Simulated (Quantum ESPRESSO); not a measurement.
# λ and ρ(T) of NbC (Fm-3m) from pw.x, ph.x and EPW, part 2 of 2

How strongly do phonons scatter the electrons of NbC (Fm-3m), and how dense must the meshes be?

Quantum ESPRESSO 7.5; DFT PBE, scalar-relativistic, plane waves, PseudoDojo 0.4.1 norm-conserving pseudopotentials.

So far, coupling constant λ: step 8 (coupling and Tc: fine k 16×16×16, q 8×8×8, width 0.15 eV, window 0.61 eV) 1.24; step 10 (coupling and Tc, input with a fault, fine q mesh 10×10×10, fine mesh 10×10×10) 4.41. Also resistivity at 300 K (μΩ cm): step 9 (resistivity: fine k 20×20×20, q 10×10×10, adaptive width …) 30.6; step 11 (fine q mesh 13×13×13, fine mesh 26×26×26) 20.2; step 12 (fine q mesh 16×16×16, fine mesh 32×32×32) 21.6.

### 13. Coupling and Tc: fine k 26×26×26, q 13×13×13, width 0.05 eV, window 0.3 eV

The sum is repeated with other meshes, delta width and window to test it.

File a2f-3.in:

```
--
 &inputepw
    prefix='x',
    outdir='./tmp',
    dvscf_dir='./save',
    elph=.true.,
    etf_mem=1,
    nbndsub=10,
    bands_skipped='exclude_bands = 1-4',
    use_ws=.true.,
    vme='wannier',
    asr_typ='crystal',
    nk1=9,
    nk2=9,
    nk3=9,
    nq1=3,
    nq2=3,
    nq3=3,
    amass(1)=92.9064,
    amass(2)=12.011,
    epwwrite=.false.,
    epwread=.true.,
    wannierize=.false.,
    nkf1=26,
    nkf2=26,
    nkf3=26,
    nqf1=13,
    nqf2=13,
    nqf3=13,
    mp_mesh_k=.true.,
    ephwrite=.true.,
    eliashberg=.true.,
    liso=.true.,
    limag=.true.,
    tc_linear=.true.,
    tc_linear_solver='lapack',
    fsthick=0.3,
    degaussw=0.05,
    degaussq=0.5,
    nqstep=500,
    muc=0.13,
    wscut=0.3,
    nsiter=500,
    nstemp=7,
    temps=0.5 1.0 2.0 4.0 8.0 16.0 32.0,
 /
```

Launch:

```bash
$ OMP_NUM_THREADS=1 mpirun -n 8 epw.x -nk 8 -in a2f-3.in > a2f-3.out
```

Wall time 5.2 min (8 MPI ranks of Arm Neoverse V2, shared host); 41 min of CPU time.

Numbers from this step:

- coupling constant λ: 1.081
- log mean phonon energy ħω_log: 25.88 meV
- density of states at the Fermi level: 0.4739 states/eV a spin and cell
- Fermi level on the fine mesh: 18.75 eV

The a2F has structure finer than the step of the table below, so its rows give means over 5 meV, whole bins alone (the curve runs from 0.18 to 89.7 meV). Peaks (meV: height): 17.5: 0.949, 24.0: 1.07, 28.3: 0.391, 66.6: 0.769, 71.6: 0.834.

The a2F by phonon energy; means over each step:

```
phonon energy (meV)      a2F
                  5   2.7e-4
                 10  0.00898
                 15    0.467
                 20    0.532
                 25    0.523
                 30    0.224
                 35   1.4e-5
                 40        0
                 45        0
                 50        0
                 55        0
                 60  0.00314
                 65    0.471
                 70    0.653
                 75    0.381
                 80   0.0582
                 85   2.3e-4
```

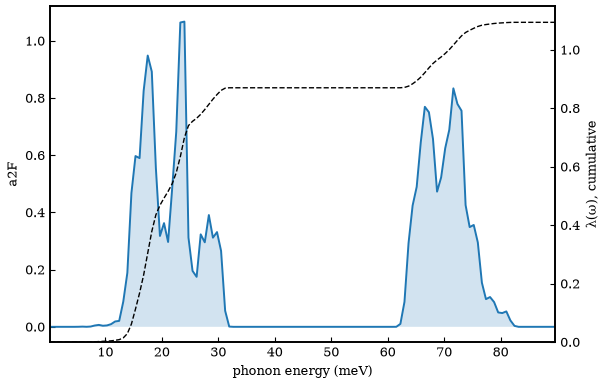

A2F, plotted against phonon energy. The dashed line is the running λ.

λ = 1.08 and ħω_log = 25.9 meV, against 1.24 and 28.3 with fine k 16×16×16, q 8×8×8, width 0.15 eV (-13 % in λ). The eigenvalue passes 1 near 24 K.

### 14. Coupling and Tc: fine k 32×32×32, q 16×16×16, width 0.1 eV, window 0.41 eV

a2f-4.in, as its differences from a2f-3.in of step 13:

```diff
@@ -23,8 +23,8 @@
     wannierize=.false.,
-    nkf1=26,
-    nkf2=26,
-    nkf3=26,
-    nqf1=13,
-    nqf2=13,
-    nqf3=13,
+    nkf1=32,
+    nkf2=32,
+    nkf3=32,
+    nqf1=16,
+    nqf2=16,
+    nqf3=16,
     mp_mesh_k=.true.,
@@ -36,4 +36,4 @@
     tc_linear_solver='lapack',
-    fsthick=0.3,
-    degaussw=0.05,
+    fsthick=0.41,
+    degaussw=0.1,
     degaussq=0.5,
```

Launch:

```bash
$ OMP_NUM_THREADS=1 mpirun -n 8 epw.x -nk 8 -in a2f-4.in > a2f-4.out
```

It took 12 min on 8 MPI ranks.

This step gave:

- coupling constant λ: 0.8766
- log mean phonon energy ħω_log: 27.07 meV
- density of states at the Fermi level: 0.3850 states/eV a spin and cell
- Fermi level on the fine mesh: 18.77 eV

The a2F has structure finer than the step of the table below, so its rows give means over 5 meV, whole bins alone (the curve runs from 0.181 to 90.0 meV). Peaks (meV: height): 17.6: 0.907, 23.4: 0.819, 28.4: 0.369, 66.1: 0.710, 71.9: 0.676.

The a2F by phonon energy; means over each step:

```
phonon energy (meV)      a2F
                  5   7.2e-4
                 10  0.00719
                 15    0.336
                 20    0.438
                 25    0.409
                 30    0.203
                 35   5.4e-6
                 40        0
                 45        0
                 50        0
                 55        0
                 60  0.00154
                 65    0.453
                 70    0.601
                 75    0.328
                 80   0.0539
                 85   2.5e-4
```

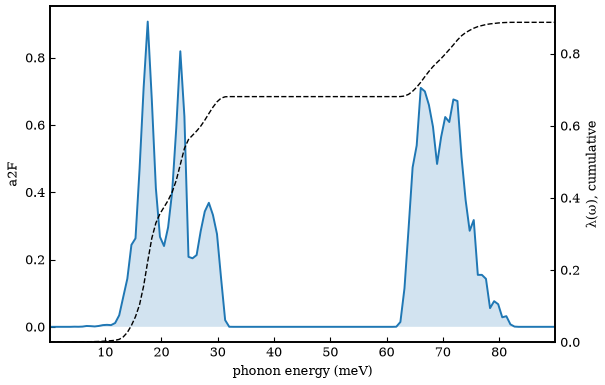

A2F, plotted against phonon energy. The dashed line is the running λ.

Tc lies where the eigenvalue is 1; mu* = 0.13. Eigenvalue against temperature:

```
T (K)  largest eigenvalue of the linearised gap equation
  0.5                                              3.543
    1                                              3.034
    2                                              2.527
    4                                              2.025
    8                                              1.528
   16                                              1.041
   32                                             0.5742
```

λ = 0.877 and ħω_log = 27.1 meV, against 1.08 and 25.9 with fine k 26×26×26, q 13×13×13, width 0.05 eV (-19 % in λ). The eigenvalue passes 1 near 17 K.

### 15. What came out

| Property | Result |
| --- | --- |
| Wannier functions, band error | 10 functions; 8 meV r.m.s. |
| coupling constant λ, fine k 32×32×32, q 16×16×16, width 0.1 eV, window 0.41 eV | 0.877 |
| ħω_log | 27.1 meV |
| Tc at μ* = 0.13, Allen–Dynes | 15 K |
| resistivity at 300 K, 20×20×20 | 30.6 μΩ cm |
| resistivity at 300 K, 26×26×26 | 20.2 μΩ cm |
| resistivity at 300 K, 32×32×32 | 21.6 μΩ cm |

What this shows: Step 13: The coupling constant from the curve is λ = 1.1; modes below 22.6 meV give half. Step 14: Twice the integral of α²F/ω over this curve gives λ = 0.89, half of it from below 22.6 meV. Step 14: Distinct peaks of the a2F stand at 17.6, 23.4, 28.4, 66.1 and 71.9 meV; the one at 17.6 meV is strongest. On the finest meshes run, NbC (Fm-3m) has λ = 0.88 and a phonon-limited resistivity of 21.6 μΩ cm at 300 K. The last refinement of the mesh moved the resistivity by 7 %, so it is not converged, and no rank of the meshes against a measured value means much. On the finest mesh the adaptive width still reaches 0.44 eV against a window of 0.32 eV; the window, which cuts off final states, was not widened. N(E_F) runs from 0.39 to 0.47 states/eV a spin over these sums; λ is quoted for fine k 32×32×32, q 16×16×16, width 0.1 eV, and it is not converged. The Eliashberg Tc is interpolated in log T between temperatures a factor of two apart, and its μ* acts up to a cut-off of 0.3 eV, so it weighs less than the same number in Allen and Dynes's formula. Over the sums on sound settings, λ spans 0.877 to 1.24, and the Allen–Dynes Tc 15 to 30 K. Between 150 and 500 K the resistivity rises by a factor of 2.95, against 3.33 for a straight line through the origin; phonon scattering should fall faster than that line on cooling, so the temperature dependence is not converged. The Sommerfeld coefficient follows from γ = (π²/3) k_B² N(E_F)(1 + λ), with twice the density of states a spin that EPW reads on the fine mesh at this width. The q mesh of ph.x (3×3×3), the k mesh and smearing of the ground state (9×9×9) and EPW's coarse k mesh (9×9×9) were not varied. Only scattering by harmonic phonons counts; impurities, grain boundaries and thermal expansion are left out, and μ* is typed.

Calculation against experiment:

| quantity | measured | k 16×16×16, 0.15 eV | k 26×26×26, 0.05 eV | k 32×32×32, 0.1 eV | Allen–Dynes | Eliashberg |
| --- | --- | --- | --- | --- | --- | --- |
| Sommerfeld coefficient γ (per mole of NbC) (mJ/(mol K²)) | 3 | 4.08 (+35.9 %) | 4.65 (+55.0 %) | 3.41 (+13.5 %) | - | - |
| superconducting transition temperature (μ* = 0.13) (kelvin) | 11.5 | - | - | - | 15.35 (+33.5 %) | 17.00 (+47.8 %) |

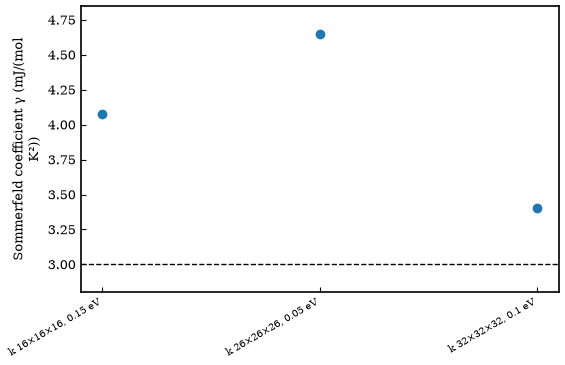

The Sommerfeld coefficient γ by level; the dashed line is the measured value.

Measured values from arxiv:2006.02321 (2020) and arxiv:2010.14259 (2020).

Verdict: For the Sommerfeld coefficient γ, of the levels listed nearest comes k 32×32×32, 0.1 eV (+13.5 %, fair agreement) and farthest k 26×26×26, 0.05 eV (+55.0 %, a clear miss). For the superconducting transition temperature, of the levels listed nearest comes Allen–Dynes (+33.5 %, a clear miss) and farthest Eliashberg (+47.8 %, a clear miss). Limits of convergence are named above.

[The logs of pw.x and epw.x are selected lines.]

[Logs are printed without paths, hosts, clocks, repeated set-up lines and the standing remarks that a program may print on its own settings, such as how far it seeks lower states.]

[Hosts, paths, dates, database ids (printed as entryN), source tags and the programs' standing remarks are cut or masked in the printed files.]
